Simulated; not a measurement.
# B₂SiH (quartet): PBE, BLYP, r2SCAN, B97M-V, PBE0, B3LYP over vertical spin and charge gaps, def2-QZVPP

Aim: run B₂SiH (quartet) with these functionals over vertical spin and charge gaps, and hold them against the top wave-function level at the same points.

Method: def2-QZVPP, all electrons in the functionals; program: unnamed code, Gaussian basis.

To be run: PBE, BLYP, r2SCAN, B97M-V, PBE0, B3LYP, at charge 0, quartet; charge 0, doublet; charge 0, sextet; charge 1, triplet; charge 1, quintet.

## Step 1: The geometry

The geometry is a PBE0/def2-TZVP stationary point (not a proven minimum).

4 atoms, charge 0, spin multiplicity 4.

Atoms are counted from 1 here; the program's logs count them from 0.

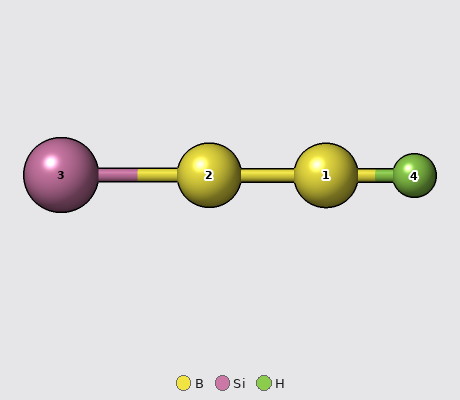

The structure; boron yellow, silicon pink, hydrogen green; atoms are numbered from 1 in the order of the file.

No dispersion term is added; B97M-V holds VV10 nonlocal correlation. B3LYP takes the VWN-RPA correlation.

The geometry shown and the zero of energy belong to the point charge 0, quartet. The yardstick, UCCSD(T), and other wave-function levels (R restricted, U unrestricted, valence and pair active spaces) come from earlier runs.

## Step 2: PBE, charge 0, quartet

in.yaml reads:

```yaml
crystal:
  periodic: [false, false, false]
  atoms:
    - {symbol: B, position_ang: [0.000000, 0.000000, -0.976964]}
    - {symbol: B, position_ang: [0.000000, 0.000000, 0.578505]}
    - {symbol: Si, position_ang: [0.000000, 0.000000, 2.553858]}
    - {symbol: H, position_ang: [0.000000, 0.000000, -2.155400]}
basis:
  gaussian: {orbitals: "def2-QZVPP.json"}
magnetization: {spin_polarized: true, initial_magnetization: 3}
hamiltonian: {xc: {name: PBE}}
output: {orbitals: {seedname: orbitals}}
```

Command:

```bash
$ dft run in.yaml --threads 1 --pin off --events-out ev --progress --plain --max-ram 2393MiB
```

The program printed, cut to the lines that bear on the results:

```text
Functional definition: PBE
  name "PBE"
  cite "Perdew, Burke & Ernzerhof, Phys. Rev. Lett. 77, 3865 (1996) doi:10.1103/PhysRevLett.77.3865"
  parent pbe
[...]
805 factors; their error is unknown
[...]
mean field -9234.92903549 eV, -339.3773823944 hartree, gradient 8.7e-6 eV, S^2 3.762050; 9 other end points of the search recorded, 0 dependent functions left out
reference -9234.92908225 eV, -339.3773841130 hartree; 14, 11 occupied and 200, 203 virtual orbitals, 805 factors
Total energy: -9234.92908225 eV, -339.3773841130 hartree
```

It took 37 s on 1 thread of Arm Neoverse V1, shared host; peak memory 0.49 GiB.

From the report: ⟨S²⟩ of the determinant 3.762 (pure quartet: 3.75).

## Step 3: PBE, charge 0, doublet

in.yaml: that of step 2 with these lines changed.

```diff
@@ -9,3 +9,3 @@
   gaussian: {orbitals: "def2-QZVPP.json"}
-magnetization: {spin_polarized: true, initial_magnetization: 3}
+magnetization: {spin_polarized: true, initial_magnetization: 1}
 hamiltonian: {xc: {name: PBE}}
```

Launched as before.

The program printed, cut to the lines that bear on the results:

```text
Functional definition: PBE
  name "PBE"
  cite "Perdew, Burke & Ernzerhof, Phys. Rev. Lett. 77, 3865 (1996) doi:10.1103/PhysRevLett.77.3865"
  parent pbe
[...]
805 factors; their error is unknown
[...]
mean field -9235.89404219 eV, -339.4128457366 hartree, gradient 9.8e-6 eV, S^2 0.759130; 11 other end points of the search recorded, 0 dependent functions left out
reference -9235.89408467 eV, -339.4128472978 hartree; 13, 12 occupied and 201, 202 virtual orbitals, 805 factors
Total energy: -9235.89408467 eV, -339.4128472978 hartree
```

It took 63 s on 1 thread of Arm Neoverse V1, shared host; peak memory 0.49 GiB.

From the report: ⟨S²⟩ of the determinant 0.759 (pure doublet: 0.75).

From charge 0, quartet: -0.965 eV.

## Step 4: PBE, charge 0, sextet

in.yaml: that of step 3 with these lines changed.

```diff
@@ -9,3 +9,3 @@
   gaussian: {orbitals: "def2-QZVPP.json"}
-magnetization: {spin_polarized: true, initial_magnetization: 1}
+magnetization: {spin_polarized: true, initial_magnetization: 5}
 hamiltonian: {xc: {name: PBE}}
```

The command is unchanged.

The program printed, cut to the lines that bear on the results:

```text
Functional definition: PBE
  name "PBE"
  cite "Perdew, Burke & Ernzerhof, Phys. Rev. Lett. 77, 3865 (1996) doi:10.1103/PhysRevLett.77.3865"
  parent pbe
[...]
805 factors; their error is unknown
[...]
mean field -9233.37638505 eV, -339.3203235434 hartree, gradient 1.9e-5 eV, S^2 8.755356; 0 other end points of the search recorded, 0 dependent functions left out
reference -9233.37643444 eV, -339.3203253585 hartree; 15, 10 occupied and 199, 204 virtual orbitals, 805 factors
Total energy: -9233.37643444 eV, -339.3203253585 hartree
```

Wall time 5.5 s (1 thread of Arm Neoverse V1, shared host).

From the report: ⟨S²⟩ of the determinant 8.755 (pure sextet: 8.75).

From charge 0, quartet: +1.553 eV.

## Step 5: PBE, charge 1, triplet

in.yaml: that of step 4 with these lines changed.

```diff
@@ -9,3 +9,4 @@
   gaussian: {orbitals: "def2-QZVPP.json"}
-magnetization: {spin_polarized: true, initial_magnetization: 5}
+total_charge: 1
+magnetization: {spin_polarized: true, initial_magnetization: 2}
 hamiltonian: {xc: {name: PBE}}
```

The command is unchanged.

The program printed, cut to the lines that bear on the results:

```text
Functional definition: PBE
  name "PBE"
  cite "Perdew, Burke & Ernzerhof, Phys. Rev. Lett. 77, 3865 (1996) doi:10.1103/PhysRevLett.77.3865"
  parent pbe
[...]
805 factors; their error is unknown
[...]
mean field -9227.94161280 eV, -339.1205993468 hartree, gradient 4.1e-5 eV, S^2 2.006869; 5 other end points of the search recorded, 0 dependent functions left out
reference -9227.94166130 eV, -339.1206011293 hartree; 13, 11 occupied and 201, 203 virtual orbitals, 805 factors
Total energy: -9227.94166130 eV, -339.1206011293 hartree
```

Wall time 23 s (1 thread of Arm Neoverse V1, shared host); peak memory 0.41 GiB.

From the report: ⟨S²⟩ of the determinant 2.007 (pure triplet: 2.00).

From charge 0, quartet: +6.987 eV.

## Step 6: PBE, charge 1, quintet

in.yaml: that of step 5 with these lines changed.

```diff
@@ -10,3 +10,3 @@
 total_charge: 1
-magnetization: {spin_polarized: true, initial_magnetization: 2}
+magnetization: {spin_polarized: true, initial_magnetization: 4}
 hamiltonian: {xc: {name: PBE}}
```

Same command.

The program printed, cut to the lines that bear on the results:

```text
Functional definition: PBE
  name "PBE"
  cite "Perdew, Burke & Ernzerhof, Phys. Rev. Lett. 77, 3865 (1996) doi:10.1103/PhysRevLett.77.3865"
  parent pbe
[...]
805 factors; their error is unknown
[...]
mean field -9226.02822936 eV, -339.0502838023 hartree, gradient 8.3e-5 eV, S^2 6.004652; 1 other end points of the search recorded, 0 dependent functions left out
reference -9226.02828252 eV, -339.0502857562 hartree; 14, 10 occupied and 200, 204 virtual orbitals, 805 factors
Total energy: -9226.02828252 eV, -339.0502857562 hartree
```

It took 9.5 s on 1 thread of Arm Neoverse V1, shared host; peak memory 0.38 GiB.

From the report: ⟨S²⟩ of the determinant 6.005 (pure quintet: 6.00).

From charge 0, quartet: +8.901 eV.

## Step 7: BLYP, charge 0, quartet

in.yaml: that of step 6 with these lines changed.

```diff
@@ -9,5 +9,3 @@
   gaussian: {orbitals: "def2-QZVPP.json"}
-total_charge: 1
-magnetization: {spin_polarized: true, initial_magnetization: 4}
-hamiltonian: {xc: {name: PBE}}
-output: {orbitals: {seedname: orbitals}}
+magnetization: {spin_polarized: true, initial_magnetization: 3}
+hamiltonian: {xc: {name: BLYP}}
```

Same command.

The program printed, cut to the lines that bear on the results:

```text
Functional definition: BLYP
  name "BLYP"
  cite "Becke, Phys. Rev. A 38, 3098 (1988) doi:10.1103/PhysRevA.38.3098"
  cite "Lee, Yang & Parr, Phys. Rev. B 37, 785 (1988) doi:10.1103/PhysRevB.37.785"
[...]
805 factors; their error is unknown
[...]
mean field -9240.79223266 eV, -339.5928509164 hartree, gradient 5.2e-5 eV, S^2 3.758343; 9 other end points of the search recorded, 0 dependent functions left out
reference -9240.79253048 eV, -339.5928618611 hartree; 14, 11 occupied and 200, 203 virtual orbitals, 805 factors
Total energy: -9240.79253048 eV, -339.5928618611 hartree
```

Wall time 39 s (1 thread of Arm Neoverse V1, shared host); peak memory 0.48 GiB.

From the report: ⟨S²⟩ of the determinant 3.758 (pure quartet: 3.75).

## Step 8: BLYP, charge 0, doublet

in.yaml: that of step 7 with these lines changed.

```diff
@@ -9,3 +9,3 @@
   gaussian: {orbitals: "def2-QZVPP.json"}
-magnetization: {spin_polarized: true, initial_magnetization: 3}
+magnetization: {spin_polarized: true, initial_magnetization: 1}
 hamiltonian: {xc: {name: BLYP}}
```

Launched as before.

The program printed, cut to the lines that bear on the results:

```text
Functional definition: BLYP
  name "BLYP"
  cite "Becke, Phys. Rev. A 38, 3098 (1988) doi:10.1103/PhysRevA.38.3098"
  cite "Lee, Yang & Parr, Phys. Rev. B 37, 785 (1988) doi:10.1103/PhysRevB.37.785"
[...]
805 factors; their error is unknown
[...]
mean field -9241.90134519 eV, -339.6336100499 hartree, gradient 9.8e-6 eV, S^2 0.753421; 15 other end points of the search recorded, 0 dependent functions left out
reference -9241.90164235 eV, -339.6336209705 hartree; 13, 12 occupied and 201, 202 virtual orbitals, 805 factors
Total energy: -9241.90164235 eV, -339.6336209705 hartree
```

It took 60 s on 1 thread of Arm Neoverse V1, shared host; peak memory 0.55 GiB.

From the report: ⟨S²⟩ of the determinant 0.753 (pure doublet: 0.75).

From charge 0, quartet: -1.109 eV.

## Step 9: BLYP, charge 0, sextet

in.yaml: that of step 8 with these lines changed.

```diff
@@ -9,3 +9,3 @@
   gaussian: {orbitals: "def2-QZVPP.json"}
-magnetization: {spin_polarized: true, initial_magnetization: 1}
+magnetization: {spin_polarized: true, initial_magnetization: 5}
 hamiltonian: {xc: {name: BLYP}}
```

Launched as before.

The program printed, cut to the lines that bear on the results:

```text
Functional definition: BLYP
  name "BLYP"
  cite "Becke, Phys. Rev. A 38, 3098 (1988) doi:10.1103/PhysRevA.38.3098"
  cite "Lee, Yang & Parr, Phys. Rev. B 37, 785 (1988) doi:10.1103/PhysRevB.37.785"
[...]
805 factors; their error is unknown
[...]
mean field -9238.92740931 eV, -339.5243199221 hartree, gradient 3.7e-5 eV, S^2 8.753775; 0 other end points of the search recorded, 0 dependent functions left out
reference -9238.92770808 eV, -339.5243309019 hartree; 15, 10 occupied and 199, 204 virtual orbitals, 805 factors
Total energy: -9238.92770808 eV, -339.5243309019 hartree
```

Run time: 6 s. Hardware: 1 thread of Arm Neoverse V1, shared host.

From the report: ⟨S²⟩ of the determinant 8.754 (pure sextet: 8.75).

From charge 0, quartet: +1.865 eV.

## Step 10: BLYP, charge 1, triplet

in.yaml: that of step 9 with these lines changed.

```diff
@@ -9,3 +9,4 @@
   gaussian: {orbitals: "def2-QZVPP.json"}
-magnetization: {spin_polarized: true, initial_magnetization: 5}
+total_charge: 1
+magnetization: {spin_polarized: true, initial_magnetization: 2}
 hamiltonian: {xc: {name: BLYP}}
```

The command is unchanged.

The program printed, cut to the lines that bear on the results:

```text
Functional definition: BLYP
  name "BLYP"
  cite "Becke, Phys. Rev. A 38, 3098 (1988) doi:10.1103/PhysRevA.38.3098"
  cite "Lee, Yang & Parr, Phys. Rev. B 37, 785 (1988) doi:10.1103/PhysRevB.37.785"
[...]
805 factors; their error is unknown
[...]
mean field -9234.08735977 eV, -339.3464513823 hartree, gradient 4.4e-5 eV, S^2 2.004582; 5 other end points of the search recorded, 0 dependent functions left out
reference -9234.08766837 eV, -339.3464627233 hartree; 13, 11 occupied and 201, 203 virtual orbitals, 805 factors
Total energy: -9234.08766837 eV, -339.3464627233 hartree
```

Run time: 22 s. Hardware: 1 thread of Arm Neoverse V1, shared host; peak memory 0.41 GiB.

From the report: ⟨S²⟩ of the determinant 2.005 (pure triplet: 2.00).

From charge 0, quartet: +6.705 eV.

## Step 11: BLYP, charge 1, quintet

in.yaml: that of step 10 with these lines changed.

```diff
@@ -10,3 +10,3 @@
 total_charge: 1
-magnetization: {spin_polarized: true, initial_magnetization: 2}
+magnetization: {spin_polarized: true, initial_magnetization: 4}
 hamiltonian: {xc: {name: BLYP}}
```

Same command.

The program printed, cut to the lines that bear on the results:

```text
Functional definition: BLYP
  name "BLYP"
  cite "Becke, Phys. Rev. A 38, 3098 (1988) doi:10.1103/PhysRevA.38.3098"
  cite "Lee, Yang & Parr, Phys. Rev. B 37, 785 (1988) doi:10.1103/PhysRevB.37.785"
[...]
805 factors; their error is unknown
[...]
mean field -9231.92213749 eV, -339.2668809313 hartree, gradient 3.4e-5 eV, S^2 6.003449; 1 other end points of the search recorded, 0 dependent functions left out
reference -9231.92245217 eV, -339.2668924956 hartree; 14, 10 occupied and 200, 204 virtual orbitals, 805 factors
Total energy: -9231.92245217 eV, -339.2668924956 hartree
```

Wall time 11 s (1 thread of Arm Neoverse V1, shared host); peak memory 0.37 GiB.

From the report: ⟨S²⟩ of the determinant 6.003 (pure quintet: 6.00).

From charge 0, quartet: +8.870 eV.

## Step 12: r2SCAN, charge 0, quartet

in.yaml: that of step 11 with these lines changed.

```diff
@@ -9,4 +9,3 @@
   gaussian: {orbitals: "def2-QZVPP.json"}
-total_charge: 1
-magnetization: {spin_polarized: true, initial_magnetization: 4}
-hamiltonian: {xc: {name: BLYP}}
+magnetization: {spin_polarized: true, initial_magnetization: 3}
+hamiltonian: {xc: {name: r2SCAN}}
```

Launched as before.

The program printed, cut to the lines that bear on the results:

```text
Functional definition: r2SCAN
  name "r2SCAN"
  cite "Furness, Kaplan, Ning, Perdew & Sun, J. Phys. Chem. Lett. 11, 8208 (2020) doi:10.1021/acs.jpclett.0c02405"
  cite "Furness, Kaplan, Ning, Perdew & Sun, J. Phys. Chem. Lett. 11, 9248 (2020) doi:10.1021/acs.jpclett.0c03077"
  parent r2scan
[...]
805 factors; their error is unknown
[...]
mean field -9239.47966928 eV, -339.5446151018 hartree, gradient 1.0e-5 eV, S^2 3.773428; 10 other end points of the search recorded, 0 dependent functions left out
reference -9239.47969041 eV, -339.5446158782 hartree; 14, 11 occupied and 200, 203 virtual orbitals, 805 factors
Total energy: -9239.47969041 eV, -339.5446158782 hartree
```

Run time: 89 s. Hardware: 1 thread of Arm Neoverse V1, shared host; peak memory 0.6 GiB.

From the report: ⟨S²⟩ of the determinant 3.773 (pure quartet: 3.75).

## Step 13: r2SCAN, charge 0, doublet

in.yaml: that of step 12 with these lines changed.

```diff
@@ -9,3 +9,3 @@
   gaussian: {orbitals: "def2-QZVPP.json"}
-magnetization: {spin_polarized: true, initial_magnetization: 3}
+magnetization: {spin_polarized: true, initial_magnetization: 1}
 hamiltonian: {xc: {name: r2SCAN}}
```

Launched as before.

The program printed, cut to the lines that bear on the results:

```text
Functional definition: r2SCAN
  name "r2SCAN"
  cite "Furness, Kaplan, Ning, Perdew & Sun, J. Phys. Chem. Lett. 11, 8208 (2020) doi:10.1021/acs.jpclett.0c02405"
  cite "Furness, Kaplan, Ning, Perdew & Sun, J. Phys. Chem. Lett. 11, 9248 (2020) doi:10.1021/acs.jpclett.0c03077"
  parent r2scan
[...]
805 factors; their error is unknown
[...]
mean field -9240.28336363 eV, -339.5741503243 hartree, gradient 5.3e-6 eV, S^2 0.991992; 20 other end points of the search recorded, 0 dependent functions left out
reference -9240.28338439 eV, -339.5741510874 hartree; 13, 12 occupied and 201, 202 virtual orbitals, 805 factors
Total energy: -9240.28338439 eV, -339.5741510874 hartree
```

Run time: 2.5 min. Hardware: 1 thread of Arm Neoverse V1, shared host; peak memory 0.61 GiB.

From the report: ⟨S²⟩ of the determinant 0.992 (pure doublet: 0.75).

From charge 0, quartet: -0.804 eV.

## Step 14: r2SCAN, charge 0, sextet

in.yaml: that of step 13 with these lines changed.

```diff
@@ -9,3 +9,3 @@
   gaussian: {orbitals: "def2-QZVPP.json"}
-magnetization: {spin_polarized: true, initial_magnetization: 1}
+magnetization: {spin_polarized: true, initial_magnetization: 5}
 hamiltonian: {xc: {name: r2SCAN}}
```

The command is unchanged.

The program printed, cut to the lines that bear on the results:

```text
Functional definition: r2SCAN
  name "r2SCAN"
  cite "Furness, Kaplan, Ning, Perdew & Sun, J. Phys. Chem. Lett. 11, 8208 (2020) doi:10.1021/acs.jpclett.0c02405"
  cite "Furness, Kaplan, Ning, Perdew & Sun, J. Phys. Chem. Lett. 11, 9248 (2020) doi:10.1021/acs.jpclett.0c03077"
  parent r2scan
[...]
805 factors; their error is unknown
[...]
mean field -9238.14255646 eV, -339.4954771121 hartree, gradient 5.2e-5 eV, S^2 8.761003; 0 other end points of the search recorded, 0 dependent functions left out
reference -9238.14257765 eV, -339.4954778905 hartree; 15, 10 occupied and 199, 204 virtual orbitals, 805 factors
Total energy: -9238.14257765 eV, -339.4954778905 hartree
```

Run time: 14 s. Hardware: 1 thread of Arm Neoverse V1, shared host; peak memory 0.28 GiB.

From the report: ⟨S²⟩ of the determinant 8.761 (pure sextet: 8.75).

From charge 0, quartet: +1.337 eV.

## Step 15: r2SCAN, charge 1, triplet

in.yaml: that of step 14 with these lines changed.

```diff
@@ -9,3 +9,4 @@
   gaussian: {orbitals: "def2-QZVPP.json"}
-magnetization: {spin_polarized: true, initial_magnetization: 5}
+total_charge: 1
+magnetization: {spin_polarized: true, initial_magnetization: 2}
 hamiltonian: {xc: {name: r2SCAN}}
```

The command is unchanged.

The program printed, cut to the lines that bear on the results:

```text
Functional definition: r2SCAN
  name "r2SCAN"
  cite "Furness, Kaplan, Ning, Perdew & Sun, J. Phys. Chem. Lett. 11, 8208 (2020) doi:10.1021/acs.jpclett.0c02405"
  cite "Furness, Kaplan, Ning, Perdew & Sun, J. Phys. Chem. Lett. 11, 9248 (2020) doi:10.1021/acs.jpclett.0c03077"
  parent r2scan
[...]
805 factors; their error is unknown
[...]
mean field -9232.34792564 eV, -339.2825283570 hartree, gradient 1.3e-5 eV, S^2 2.013267; 7 other end points of the search recorded, 0 dependent functions left out
reference -9232.34794459 eV, -339.2825290535 hartree; 13, 11 occupied and 201, 203 virtual orbitals, 805 factors
Total energy: -9232.34794459 eV, -339.2825290535 hartree
```

Run time: 66 s. Hardware: 1 thread of Arm Neoverse V1, shared host; peak memory 0.5 GiB.

From the report: ⟨S²⟩ of the determinant 2.013 (pure triplet: 2.00).

From charge 0, quartet: +7.132 eV.

## Step 16: r2SCAN, charge 1, quintet

in.yaml: that of step 15 with these lines changed.

```diff
@@ -10,3 +10,3 @@
 total_charge: 1
-magnetization: {spin_polarized: true, initial_magnetization: 2}
+magnetization: {spin_polarized: true, initial_magnetization: 4}
 hamiltonian: {xc: {name: r2SCAN}}
```

Same command.

The program printed, cut to the lines that bear on the results:

```text
Functional definition: r2SCAN
  name "r2SCAN"
  cite "Furness, Kaplan, Ning, Perdew & Sun, J. Phys. Chem. Lett. 11, 8208 (2020) doi:10.1021/acs.jpclett.0c02405"
  cite "Furness, Kaplan, Ning, Perdew & Sun, J. Phys. Chem. Lett. 11, 9248 (2020) doi:10.1021/acs.jpclett.0c03077"
  parent r2scan
[...]
805 factors; their error is unknown
[...]
mean field -9230.67907973 eV, -339.2211994012 hartree, gradient 8.5e-5 eV, S^2 6.009951; 2 other end points of the search recorded, 0 dependent functions left out
reference -9230.67910016 eV, -339.2212001518 hartree; 14, 10 occupied and 200, 204 virtual orbitals, 805 factors
Total energy: -9230.67910016 eV, -339.2212001518 hartree
```

Wall time 19 s (1 thread of Arm Neoverse V1, shared host); peak memory 0.41 GiB.

From the report: ⟨S²⟩ of the determinant 6.010 (pure quintet: 6.00).

From charge 0, quartet: +8.801 eV.

## Step 17: B97M-V, charge 0, quartet

in.yaml: that of step 16 with these lines changed.

```diff
@@ -9,4 +9,3 @@
   gaussian: {orbitals: "def2-QZVPP.json"}
-total_charge: 1
-magnetization: {spin_polarized: true, initial_magnetization: 4}
-hamiltonian: {xc: {name: r2SCAN}}
+magnetization: {spin_polarized: true, initial_magnetization: 3}
+hamiltonian: {xc: {name: B97M-V}}
```

Launched as before.

The program printed, cut to the lines that bear on the results:

```text
Functional definition: B97M-V
  name "B97M-V"
  cite "Mardirossian & Head-Gordon, J. Chem. Phys. 142, 074111 (2015) doi:10.1063/1.4907719"
  cite "Becke, J. Chem. Phys. 107, 8554 (1997) doi:10.1063/1.475007"
  cite "Vydrov & Van Voorhis, J. Chem. Phys. 133, 244103 (2010) doi:10.1063/1.3521275"
  # Of w^i u^j: cxij and so on, Table III.
[...]
  gx(w, u) = cx00 + cx01*u + cx02*u^2 + (cx10 + cx11*u)*w
[...]
  gos(w, u) = cos00 + cos01*u + cos03*u^3 + cos10*w + cos32*w^3*u^2
[...]
      + integral(e_c_pw_mod_opposite_spin*gos(b97_w_opposite, b97_u_opposite)) + vv10(b, c)
805 factors; their error is unknown
[...]
mean field -9239.87655966 eV, -339.5592005541 hartree, gradient 4.4e-5 eV, S^2 3.764655; 10 other end points of the search recorded, 0 dependent functions left out
reference -9239.87662701 eV, -339.5592030291 hartree; 14, 11 occupied and 200, 203 virtual orbitals, 805 factors
Total energy: -9239.87662701 eV, -339.5592030291 hartree
```

Run time: 2 min. Hardware: 1 thread of Arm Neoverse V1, shared host; peak memory 0.6 GiB.

From the report: ⟨S²⟩ of the determinant 3.765 (pure quartet: 3.75).

## Step 18: B97M-V, charge 0, doublet

in.yaml: that of step 17 with these lines changed.

```diff
@@ -9,3 +9,3 @@
   gaussian: {orbitals: "def2-QZVPP.json"}
-magnetization: {spin_polarized: true, initial_magnetization: 3}
+magnetization: {spin_polarized: true, initial_magnetization: 1}
 hamiltonian: {xc: {name: B97M-V}}
```

The command is unchanged.

The program printed, cut to the lines that bear on the results:

```text
Functional definition: B97M-V
  name "B97M-V"
  cite "Mardirossian & Head-Gordon, J. Chem. Phys. 142, 074111 (2015) doi:10.1063/1.4907719"
  cite "Becke, J. Chem. Phys. 107, 8554 (1997) doi:10.1063/1.475007"
  cite "Vydrov & Van Voorhis, J. Chem. Phys. 133, 244103 (2010) doi:10.1063/1.3521275"
  # Of w^i u^j: cxij and so on, Table III.
[...]
  gx(w, u) = cx00 + cx01*u + cx02*u^2 + (cx10 + cx11*u)*w
[...]
  gos(w, u) = cos00 + cos01*u + cos03*u^3 + cos10*w + cos32*w^3*u^2
[...]
      + integral(e_c_pw_mod_opposite_spin*gos(b97_w_opposite, b97_u_opposite)) + vv10(b, c)
805 factors; their error is unknown
[...]
mean field -9240.79100060 eV, -339.5928056388 hartree, gradient 1.8e-5 eV, S^2 0.841112; 13 other end points of the search recorded, 0 dependent functions left out
reference -9240.79106246 eV, -339.5928079124 hartree; 13, 12 occupied and 201, 202 virtual orbitals, 805 factors
Total energy: -9240.79106246 eV, -339.5928079124 hartree
```

Wall time 3.1 min (1 thread of Arm Neoverse V1, shared host); peak memory 0.68 GiB.

From the report: ⟨S²⟩ of the determinant 0.841 (pure doublet: 0.75).

From charge 0, quartet: -0.914 eV.

[end of part 1 of 2]
